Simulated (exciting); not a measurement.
Consider MnS.

The calculation's input:

```
<input>
  <title>MnS</title>
  <structure speciespath="./" tshift="false">
    <crystal scale="1">
      <basevect>0.000000000000 4.921791691588 4.921791691588</basevect>
      <basevect>4.921791691588 0.000000000000 4.921791691588</basevect>
      <basevect>4.921791691588 4.921791691588 0.000000000000</basevect>
    </crystal>
    <species speciesfile="Mn.xml" rmt="2">
      <atom coord="0.000000000000 0.000000000000 0.000000000000" bfcmt="0 0 -8"/>
    </species>
    <species speciesfile="S.xml" rmt="1.9">
      <atom coord="0.500000000000 0.500000000000 0.500000000000" bfcmt="0 0 0"/>
    </species>
  </structure>
  <groundstate do="fromscratch" ngridk="9 9 9" rgkmax="8.5" gmaxvr="14" lmaxapw="10" lmaxmat="10" lmaxvr="8" xctype="GGA_PBE" stype="Fermi Dirac" swidth="0.00183747" nempty="24" ValenceRelativity="iora*" epsengy="1e-05" epspot="1e-05" maxscl="90" tforce="true" outputlevel="normal">
    <spin reducebf="0.5"/>
  </groundstate>
  <properties>
    <chargedensityplot>
      <plot3d>
        <box grid="19 19 19">
          <origin coord="0 0 0"/>
          <point coord="1 0 0"/>
          <point coord="0 1 0"/>
          <point coord="0 0 1"/>
        </box>
      </plot3d>
    </chargedensityplot>
    <elfplot>
      <plot3d>
        <box grid="19 19 19">
          <origin coord="0 0 0"/>
          <point coord="1 0 0"/>
          <point coord="0 1 0"/>
          <point coord="0 0 1"/>
        </box>
      </plot3d>
    </elfplot>
    <exccplot>
      <plot3d>
        <box grid="19 19 19">
          <origin coord="0 0 0"/>
          <point coord="1 0 0"/>
          <point coord="0 1 0"/>
          <point coord="0 0 1"/>
        </box>
      </plot3d>
    </exccplot>
  </properties>
</input>
```

Command:

```sh
OMP_NUM_THREADS=1 exciting_smp
```

Below, planes, directions and counts refer to the conventional cell (a = 5.21 Å, b = 5.21 Å, c = 5.21 Å, α = 90.00°, β = 90.00°, γ = 90.00°).

Space group Fm-3m; spin-polarised.

Level of theory: exciting Kohn-Sham DFT of a periodic cell, PBE, all-electron LAPW+lo, shipped species files (exciting).

Q: What will maps of the electron density, electron localisation function and spin density show?

A: Mn–S (2.60 Å): ρ is about 0.31 e/Å³ halfway; the ELF peaks at about 0.85 in the valence shell of S, 0.9 Å from its nucleus, and drops to about 0.15 between the two atoms.
The spin density sits on Mn: +4.0 μB (×4) in one cell of 8 atoms, with smaller moments on S (up to +0.11 μB): parallel moments, as they must be, since the calculation's own cell holds one magnetic site. The cell of the calculation (2 atoms) carries 4.7 μB of net spin moment.

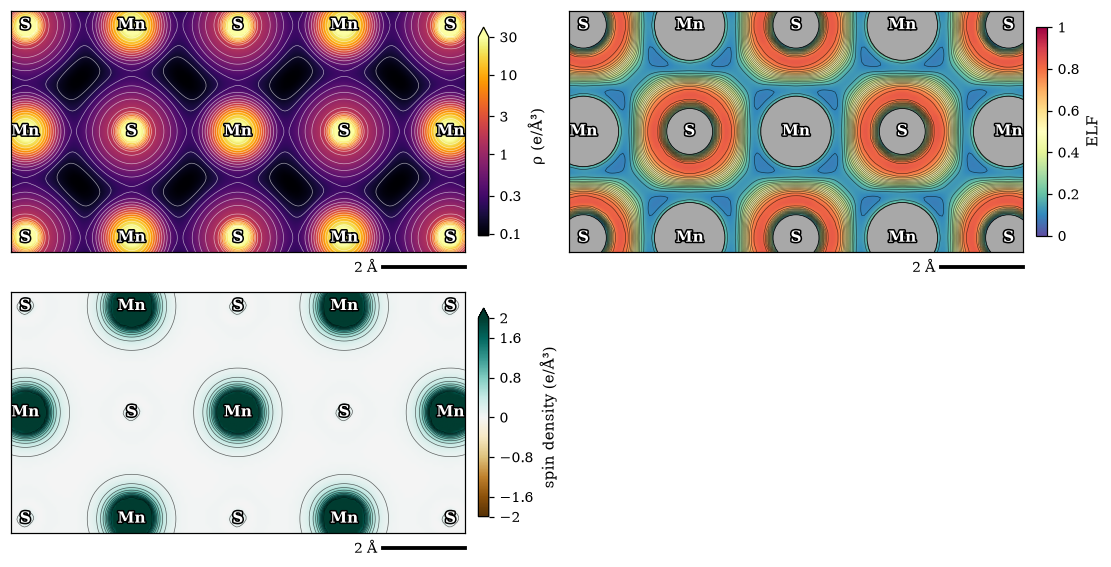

Computed electron density, electron localisation function and spin density on the (001) plane of the conventional cell, in this order. Grey discs cover the atomic cores in the ELF map. 

The PBE single point behind this (2 atoms in its input) took 3.5 min of wall time on one thread of Arm Neoverse V1. The host was shared, so the time is rough.
